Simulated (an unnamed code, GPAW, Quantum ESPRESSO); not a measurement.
# Bilayer T-ZrS2: surface electronic structure, part 6 of 8

Aim: the bands that angle-resolved photoemission would see on bilayer T-ZrS2, and the vacuum level.

unnamed code, Quantum ESPRESSO 7.5 and GPAW 26.7.0; DFT, PBEsol, plane-wave PAW, default files, scalar-relativistic (the session's first sound run).

So far. Step 4 (Layer-resolved bands, DOS and potential): The largest force component on a free atom is 0.082 eV/Å. The relaxation held a dispersion term that this run leaves out, so the two needn't agree; the term doesn't enter the levels.

## Step 9: The same cell in GPAW

This step: DFT, PBEsol, PAW datasets of GPAW, plane waves, scalar-relativistic (GPAW 26.7.0).

GPAW, with its own PAW datasets and plane waves, is a further check on the main run's cell.

File run.py:

```python
import json
import numpy as np
from ase import Atoms
from ase.parallel import paropen
from gpaw import GPAW, PW, FermiDirac, Mixer, MixerDif, setup_paths

setup_paths.insert(0, '.')
atoms = Atoms(['S', 'Zr', 'S', 'S', 'Zr', 'S'],
              cell=[[3.629999, -0.0, 0.0], [-1.815, 3.143671, 0.0], [0.0, 0.0, 23.76564]],
              scaled_positions=[[0.333333, 0.666667, 0.677561], [-0.0, 0.0, 0.616846], [0.666667, 0.333333, 0.556129], [0.333333, 0.666667, 0.443871], [0.0, -0.0, 0.383154], [0.666667, 0.333333, 0.322439]],
              pbc=(True, True, True))
params = dict(mode=PW(420),
              xc='PBEsol',
              kpts={'size': (12, 12, 1), 'gamma': True},
              occupations=FermiDirac(0.02),
              nbands=-9,
              maxiter=200,
              txt='gs.txt',
              mixer=Mixer(0.05, 8, 80))
atoms.calc = calc = GPAW(**params)
atoms.get_potential_energy()
ef = calc.get_fermi_level()
nk, ns = len(calc.get_ibz_k_points()), calc.get_number_of_spins()
out = dict(free=atoms.get_potential_energy(force_consistent=True), ef=ef, nel=calc.get_number_of_electrons(), cell=atoms.cell[:], frac=atoms.get_scaled_positions(wrap=False),
           eig=[[calc.get_eigenvalues(k, s) for k in range(nk)] for s in range(ns)], forces=atoms.get_forces(apply_constraint=False))
out['v'] = calc.get_electrostatic_potential().mean(axis=(0, 1))
out['site_potential'] = calc.get_atomic_electrostatic_potentials()
dos = calc.dos(shift_fermi_level=False)
e = ef + np.arange(-30, 12, 0.05)
out['e'], out['dos'] = e - ef, dos.raw_dos(e, width=0.12)
kpts = [[0.333333, 0.333333, 0.0], [0.316667, 0.316667, 0.0], [0.3, 0.3, 0.0], [0.283333, 0.283333, 0.0], ..., [0.35, 0.3, 0.0]]  # list cut here
bands = calc.fixed_density(kpts=kpts, symmetry='off', txt='bands.txt', convergence={'bands': -2})
out['band_e'] = [[bands.get_eigenvalues(k, s) for k in range(len(kpts))] for s in range(ns)]
bands.write('bands.gpw', mode='all')
with paropen('out.json', 'w') as f:
    json.dump(out, f, default=lambda a: a.tolist())
```

The run is started by

```sh
gpaw-setup -f PBEsol S > setup.log
gpaw-setup -f PBEsol Zr > setup.log
OMP_NUM_THREADS=1 mpirun -n 8 gpaw python run.py > run.log
```

Numbers of over 12 decimals in the logs are rounded to 6 here.

Output:

```text
__  _  _
 | _ |_)|_||  |
 |__||  | ||/\| - 26.7.0

units:  Angstrom and eV
cores:  8
OpenMP: True

Versions:

Paths:

Git-hashes:

OMP_NUM_THREADS: 1

Environment variables:
  GPAW_CPUPY:          False
  GPAW_DEBUG:          False
  GPAW_MPI_BACKEND:    cgpaw
  GPAW_MPI_OPTIONS:    None
  GPAW_NO_C_EXTENSION: False
  GPAW_NO_GPU_MPI:     False
  GPAW_TRACE:          False
  GPAW_USE_GPUS:       False

Input parameters:
  mode=PW(ecut=420.0),
  kpts=MonkhorstPack(size=(12, 12, 1), gamma=True),
  maxiter=200,
  mixer=Pulay(name='pulay', nmaxold=8, beta=0.05, weight=80, sigma=0.015, g_ss=None),
  nbands=-9,
  occupations=Occupations(name='fermi-dirac', width=0.02, fixmagmom=False),
  xc=XC(name='PBEsol')

Diagonalizing LCAO Hamiltonian
Converting LCAO to pw mode

         S

       Zr
            S

         S

       Zr
            S

Atoms  # Å, Bohr magnetons
|   | symbol |         x |        y |         z |    initial magnetic moments |
|---|--------|-----------|----------|-----------|-----------------------------|
| 0 |      S | -0.000002 | 2.095782 | 16.102671 | ( 0.0000,  0.0000,  0.0000) |
| 1 |     Zr |  0.000000 | 0.000000 | 14.659740 | ( 0.0000,  0.0000,  0.0000) |
| 2 |      S |  1.815001 | 1.047889 | 13.216762 | ( 0.0000,  0.0000,  0.0000) |
| 3 |      S | -0.000002 | 2.095782 | 10.548878 | ( 0.0000,  0.0000,  0.0000) |
| 4 |     Zr |  0.000000 | 0.000000 |  9.105900 | ( 0.0000,  0.0000,  0.0000) |
| 5 |      S |  1.815001 | 1.047889 |  7.662969 | ( 0.0000,  0.0000,  0.0000) |

Unit cell  # Å
| periodic |         x |         y |         z |   lengths |     angles |
|----------|-----------|-----------|-----------|-----------|------------|
|      yes |  3.629999 | -0.000000 |  0.000000 |  3.629999 |  90.000000 |
|      yes | -1.815000 |  3.143671 |  0.000000 |  3.629999 |  90.000000 |
|      yes |  0.000000 |  0.000000 | 23.765640 | 23.765640 | 120.000010 |

Number of symmetries: 2
Symmetry operations  # r_c * U_cc + t_c -> r_c
|   | kind |            matrix            |
|---|------|------------------------------|
| 0 |  E   |  1, 0, 0,  0, 1, 0,  0, 0, 1 |
| 1 |  i   | -1, 0, 0,  0,-1, 0,  0, 0,-1 |

BZ-sampling:
  Number of BZ points: 144
  Number of IBZ points: 74

  Monkhorst-Pack size: [12, 12, 1]
  Monkhorst-Pack shift: [0.041667, 0.041667, 0.0]

K-points  # in reciprocal-cell coordinates
|     |                                coordinates |     weight |
|-----|--------------------------------------------|------------|
|   0 | ( -0.00000000,  -0.00000000,   0.00000000) | 0.00694444 |
|   1 | ( -0.00000000,   0.08333333,   0.00000000) | 0.01388889 |
|   2 | ( -0.00000000,   0.16666667,   0.00000000) | 0.01388889 |
|   3 | ( -0.00000000,   0.25000000,   0.00000000) | 0.01388889 |
|   4 | ( -0.00000000,   0.33333333,   0.00000000) | 0.01388889 |
|   5 | ( -0.00000000,   0.41666667,   0.00000000) | 0.01388889 |
|   6 | ( -0.00000000,   0.50000000,   0.00000000) | 0.00694444 |
|   7 | (  0.08333333,  -0.41666667,   0.00000000) | 0.01388889 |
|   8 | (  0.08333333,  -0.33333333,   0.00000000) | 0.01388889 |
|   9 | (  0.08333333,  -0.25000000,   0.00000000) | 0.01388889 |
| ... |                                            |            |
|  73 | (  0.50000000,   0.50000000,   0.00000000) | 0.00694444 |

Plane wave coefficients: 5358
Cutoff: 420.0 eV

Spin-components: 1 (collinear spins)
Bands:           33
Projectors:      32
Spin-degeneracy: 2
Datatype:        complex128

  Storage: CPU
  Wave functions: 203_760_480 bytes (25_470_060 per core)
  Projectors: 160_538_560 bytes (20_067_320 per core)

Parallelization:
  kpt:    8
  domain: 1
  band:   1

Density:
  Valence electrons: 48.0
  Components: 1
  Grid points: [ 18  18 120]
  Charge: 0.0  # |e|

Potential:
  Grid points: [ 18  18 120]

species:
  S:
    name:    Sulfur
    Z:       16.0
    valence: 6
    core:    10
    charge:  0.0  # [|e|]
    compensation charges:
      type: gauss
      rc: 0.24  # [Å]
      lmax: 2
    cutoffs:
      filter: 1.77  # [Å]
      core: 1.66  # [Å]
    projectors
    | kind |    occ | energy [eV] | rcut [Å] |
    |------|--------|-------------|----------|
    |   3s |  2.000 |     -17.192 |    0.974 |
    |   3p |  4.000 |      -6.978 |    0.979 |
    |    s |        |      10.020 |    0.974 |
    |    p |        |      20.234 |    0.979 |
    |    d |        |       0.000 |    0.900 |

    Using partial waves for S as LCAO basis

  Zr:
    name:    Zirconium
    Z:       40.0
    valence: 12
    core:    28
    charge:  0.0  # [|e|]
    compensation charges:
      type: gauss
      rc: 0.40  # [Å]
      lmax: 2
    cutoffs:
      filter: 2.39  # [Å]
      core: 1.59  # [Å]
    projectors
    | kind |    occ | energy [eV] | rcut [Å] |
    |------|--------|-------------|----------|
    |   4s |  2.000 |     -54.429 |    1.323 |
    |   5s |  2.000 |      -4.463 |    1.323 |
    |   4p |  6.000 |     -32.434 |    1.334 |
    |   5p |  0.000 |      -1.454 |    1.334 |
    |   4d |  2.000 |      -3.613 |    1.244 |
    |    d |        |      23.598 |    1.244 |

    Using partial waves for Zr as LCAO basis

Reference energy: -239036.499080  # eV

eigensolver:
  PPCG
  Converge bands: occupied
  niter=2

density mixing:
  Pulay-Mixer
  Linear mixing parameters: 0.05
  Old densities: 8
  Fourier metric: weight=80, sigma=0.015

occupation numbers:
  Fermi-Dirac:
    width: 0.0200  # eV

poisson solver:
  ecut: 3360.0  # eV

xc functional:
  name: PBEsol with 2 nearest neighbor stencil

convergence criteria:
- Maximum [total energy] change in last 3 cyles: 0.0005 eV / valence electron
- Maximum integral of absolute [dens]ity change: 0.0001 electrons / valence electron
- Maximum integral of absolute [eigenst]ate change: 4e-08 eV^2 / valence electron
maximum number of iterations: 200

SCF iterations
|iter     |      energy | eigst |  dens |
|---------|-------------|-------|-------|
|iter:   1|  -43.982279 | +0.33 |       |
|iter:   2|  -43.746059 | -1.31 | -1.05 |
|iter:   3|  -42.810576 | -1.17 | -1.10 |
|iter:   4|  -42.685137 | -1.80 | -1.37 |
|iter:   5|  -42.656212 | -1.52 | -1.51 |
|iter:   6|  -42.679110 | -2.16 | -1.72 |
|iter:   7|  -42.649538 | -2.47 | -1.82 |
|iter:   8|  -42.650260 | -3.52 | -2.44 |
|iter:   9|  -42.649458c| -4.08 | -2.71 |
|iter:  10|  -42.649367c| -4.63 | -2.95 |
|iter:  11|  -42.649342c| -5.28 | -3.35 |
|iter:  12|  -42.649343c| -6.03 | -3.64 |
|iter:  13|  -42.649340c| -6.55 | -3.92 |
|iter:  14|  -42.649341c| -7.13 | -4.16c|
|iter:  15|  -42.649341c| -7.54c| -4.39c|

Converged in 15 steps
Energy contributions relative to reference atoms: (reference = -239036.499080)

Energy contributions:
  Kinetic:          38.841641
  Coulomb:         -44.686031
  Zero:              0.542225
  External:          0.000000
  Xc:              -37.347176
  Entropy:          -0.000000
  Spinorbit:         0.000000
  ----------------------------
  Free energy:     -42.649341
  Extrapolated:    -42.649341

dipole moment: (-13.263394, -22.972876, 0.000014)  # |e|*Ang

Fermi level: -0.171
Eigenvalues  # (at kpt = [-0.000, -0.000, 0.000])
| band index |      eig [eV] | occ [0-2] |
|------------|---------------|-----------|
|          0 |       -49.402 |     2.000 |
|        ... |               |           |
|         16 |        -3.424 |     2.000 |
|         17 |        -3.424 |     2.000 |
|         18 |        -2.124 |     2.000 |
|         19 |        -0.935 |     2.000 |
|         20 |        -0.826 |     2.000 |
|         21 |        -0.826 |     2.000 |
|         22 |        -0.689 |     2.000 |
|         23 |        -0.689 |     2.000 |
|         24 |         0.877 |     0.000 |
|         25 |         0.877 |     0.000 |
|         26 |         0.914 |     0.000 |
|         27 |         0.914 |     0.000 |
|         28 |         1.789 |     0.000 |
|         29 |         2.008 |     0.000 |
|         30 |         4.394 |     0.000 |
|         31 |         4.394 |     0.000 |
|         32 |         4.748 |     0.000 |

Gap: 0.963 eV
Transition (v -> c):
  (s=0, k=0, n=23, [-0.00, -0.00, 0.00]) -> (s=0, k=73, n=24, [0.50, 0.50, 0.00])
Direct/indirect transitions are different
Direct gap: 1.566 eV
Transition at: (s=0, k=0, n=23, [-0.00, -0.00, 0.00])

Forces  # eV/Ang
|        x |        y |        z |
|----------|----------|----------|
|  0.00001 |  0.00001 |  0.05241 |  # S    0
|  0.00000 | -0.00000 |  0.08209 |  # Zr   1
| -0.00001 | -0.00001 |  0.03089 |  # S    2
|  0.00001 |  0.00001 | -0.03089 |  # S    3
| -0.00000 |  0.00000 | -0.08209 |  # Zr   4
| -0.00001 | -0.00001 | -0.05241 |  # S    5

```

Numbers from this step:

```yaml
free_energy: -42.65 eV
fermi_energy: -0.1714 eV
gap_on_the_k_mesh: 0.9634 eV
ionisation_potential_upper_face: 6.361 eV
upper_vacuum_level_less_the_lowest_empty_level_kohn_sham_affinity: 5.398 eV
ionisation_potential_lower_face: 6.361 eV
```

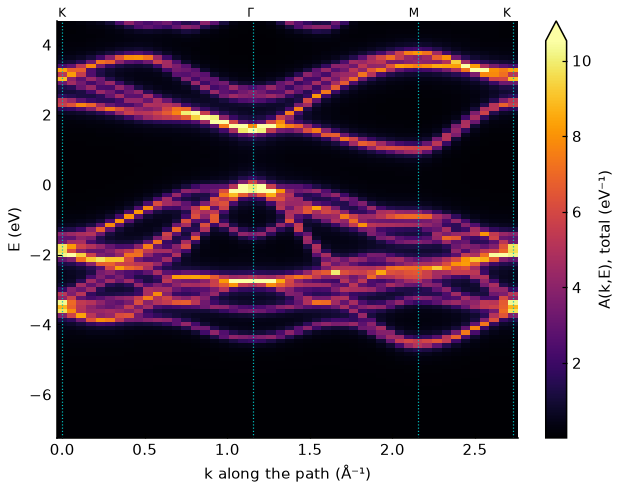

A(k,E), total over k along the path and E. Zero: valence-band maximum.

Peaks of A(k,E) at the labelled points: for each region the eleven nearest the zero at most, each over 6 % of that point's highest, and the highest may be left out; weight and spread sum the levels within three half widths or 0.3 eV, so near peaks share levels. Peaks of the spectral function, the first 40 of 84 rows:

| point | weight on | E (eV) | A (1/eV) | weight near the peak | rms spread of levels (eV) |
| --- | --- | --- | --- | --- | --- |
| K | total | -3.62 | 9.764 | 5 | 0.114 |
| K | total | -3.38 | 10.54 | 6 | 0.175 |
| K | total | -3.12 | 5.147 | 3 | 0.12 |
| K | total | -1.98 | 10.81 | 5 | 0.097 |
| K | total | -1.8 | 10.48 | 5 | 0.097 |
| K | total | -1.44 | 4.69 | 1 | 0 |
| K | total | 2.34 | 6.265 | 2 | 0.044 |
| K | total | 3.02 | 8.926 | 4 | 0.117 |
| K | total | 3.24 | 8.808 | 4 | 0.117 |
| K | top | -3.38 | 4.217 | 1.703 | 0.152 |
| K | top | -3.12 | 1.686 | 1.25 | 0.111 |
| K | top | -2 | 3.816 | 1.649 | 0.096 |
| K | top | -1.8 | 3.18 | 1.649 | 0.096 |
| K | top | -1.44 | 1.12 | 0.225 | 0 |
| K | top | 2.34 | 2.412 | 0.77 | 0.044 |
| K | top | 3.02 | 3.439 | 1.54 | 0.117 |
| K | top | 3.24 | 3.386 | 1.54 | 0.117 |
| K | middle | -3.62 | 6.549 | 2.231 | 0.082 |
| K | middle | -3.12 | 1.775 | 0.5 | 0.114 |
| K | middle | -1.8 | 4.116 | 1.701 | 0.096 |
| K | middle | -1.44 | 2.451 | 0.551 | 0 |
| K | middle | 2.32 | 1.443 | 0.459 | 0.044 |
| K | middle | 3.02 | 2.047 | 0.92 | 0.117 |
| K | middle | 3.24 | 2.037 | 0.92 | 0.117 |
| Γ | total | -4.38 | 4.039 | 1 | 0 |
| Γ | total | -3.58 | 4.178 | 1 | 0 |
| Γ | total | -2.76 | 14.91 | 4 | 0.021 |
| Γ | total | -1.44 | 4.099 | 1 | 0 |
| Γ | total | -0.14 | 11.39 | 5 | 0.094 |
| Γ | total | -0.02 | 10.52 | 5 | 0.094 |
| Γ | total | 1.58 | 15.14 | 4 | 0.018 |
| Γ | total | 2.48 | 4.601 | 2 | 0.11 |
| Γ | total | 2.7 | 4.553 | 2 | 0.11 |
| Γ | top | -4.38 | 1.22 | 0.301 | 0 |
| Γ | top | -3.58 | 1.62 | 0.391 | 0 |
| Γ | top | -2.76 | 4.979 | 1.336 | 0.021 |
| Γ | top | -1.44 | 1.372 | 0.336 | 0 |
| Γ | top | -0.14 | 3.108 | 1.371 | 0.095 |
| Γ | top | -0.02 | 2.835 | 1.371 | 0.095 |
| Γ | top | 1.58 | 5.857 | 1.55 | 0.018 |

The planar mean, electrostatic potential oscillates, so the rows of the table below give means over windows of 2.5 Å about each position, cut where the curve ends. Its maxima inside the range that stand out by 2 % of the span (Å: eV): 8.3: -5.66, 9.9: -5.68, 11.9: 5.21, 13.9: -5.68, 15.4: -5.66. Its minima: 7.7: -13.2, 9.1: -16.9, 10.5: -13.3, 13.3: -13.3, 14.7: -16.9, 16.0: -13.2.

From the valence-band maximum. The planar mean, electrostatic potential by z; means over each step:

| z (Å) | planar mean, electrostatic potential (eV) |
| --- | --- |
| 0.0 | 6.36 |
| 2.5 | 6.36 |
| 5.0 | 6.30 |
| 7.5 | -4.01 |
| 10.0 | -9.63 |
| 12.5 | -1.54 |
| 15.0 | -10.5 |
| 17.5 | 3.58 |
| 20.0 | 6.36 |
| 22.5 | 6.36 |

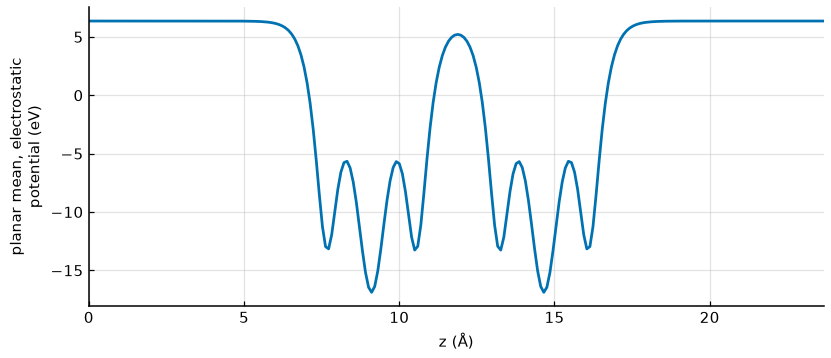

Planar mean, electrostatic potential, plotted against z.

The DOS has structure finer than the step of the table below, so its rows give means over 1 eV, whole bins alone (the curve runs from -14.0 to 4.32 eV). Peaks (eV: height): -11.3: 11.3, -3.9: 5.70, -3.4: 8.54, -2.5: 10.9, -2.1: 9.05, -1.2: 7.51, 3.6: 8.81.

Table of DOS by E, zero at the valence-band maximum; means over each step:

| E (eV) | DOS (states/eV/cell) |
| --- | --- |
| -13 | 0.201 |
| -12 | 3.86 |
| -11 | 3.94 |
| -10 | 0 |
| -9 | 0 |
| -8 | 0 |
| -7 | 0 |
| -6 | 0 |
| -5 | 0.140 |
| -4 | 3.88 |
| -3 | 6.93 |
| -2 | 6.65 |
| -1 | 5.39 |
| 0 | 1.01 |
| 1 | 1.35 |
| 2 | 3.69 |
| 3 | 4.94 |

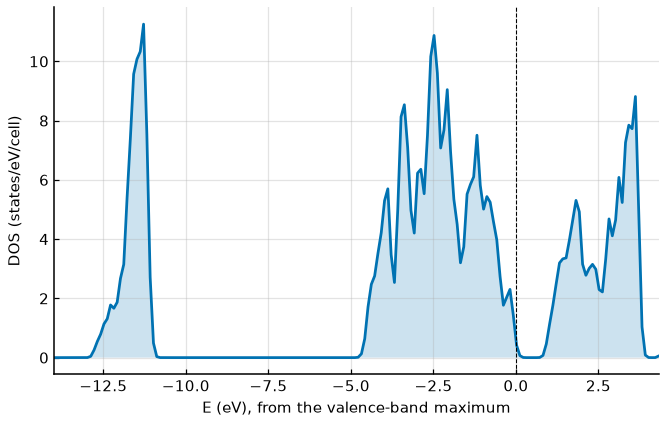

DOS, plotted against E.

Levels are drawn here with a half width of 0.08 eV, so heights of A(k,E) don't compare between steps with other widths.

(Part 6 of 8 ends here.)

[Logs are printed without paths, hosts, clocks, repeated set-up lines and the standing remarks that a program may print on its own settings, such as how far it seeks lower states.]

[Hosts, paths, dates, database ids (printed as entryN), source tags and the programs' standing remarks are cut or masked in the printed files.]

[Maps of the electrostatic potential energy from the unnamed code leave out the sawtooth potential of an applied field or a dipole correction, so their vacuum need not be flat; work functions include it.]
